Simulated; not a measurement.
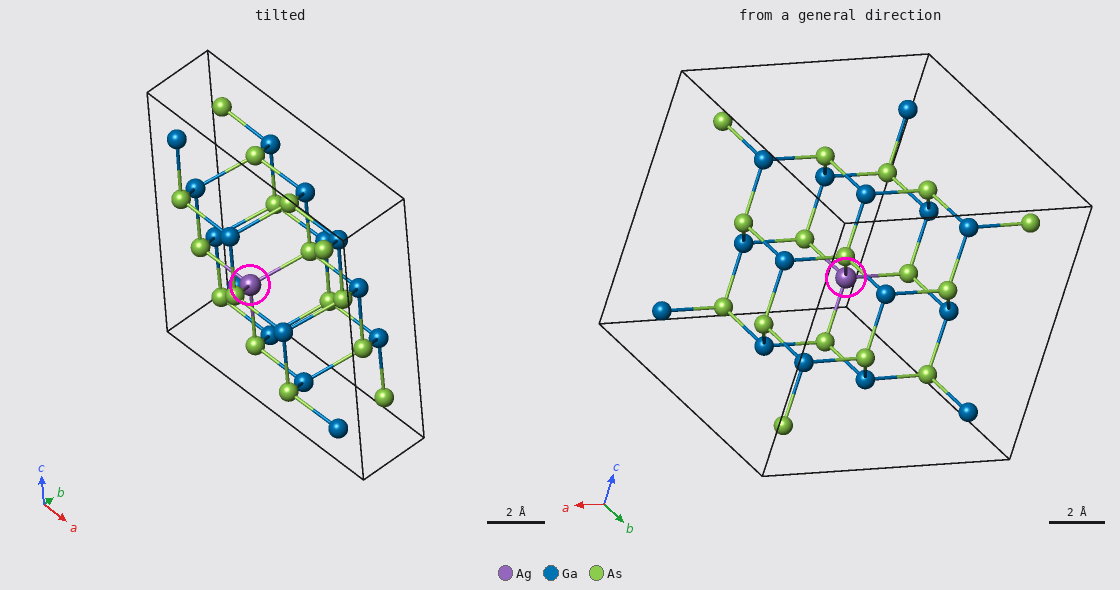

The figure gives a ball-and-stick picture of the atoms, viewed slightly off an axis and from a general direction. The parallelepiped is the supercell. The host is GaAs, in a cell of 32 sites, and the cell carries a charge of -1. A ring marks the defect's site.

**Which defect is modelled here, and what are its neighbours?**

Silver on a gallium site (a substitutional impurity). It is bonded to four As in a tetrahedral arrangement at about 2.5 Å.

Calculation details: unnamed code, DFT LDA, scalar-relativistic, plane waves, PAW; a cutoff energy of 420 eV, a 3×3×3 k-point grid, Gaussian smearing of 0.02 eV, collinear spins.

**Is there a net moment in the defective cell?**

No net moment in this solution; with an odd number of electrons that comes from partly filled bands.

The atoms were relaxed in the host's cell with DFT LDA, scalar-relativistic, plane waves, PAW.

Time and hardware: the LDA relaxation behind this (32 atoms in its input) took 24 min (wall time) on 4 threads of Intel Xeon at 2.1 GHz (Emerald Rapids), with a peak memory of 6 GiB. The machine was shared with other jobs. The program was a development build.
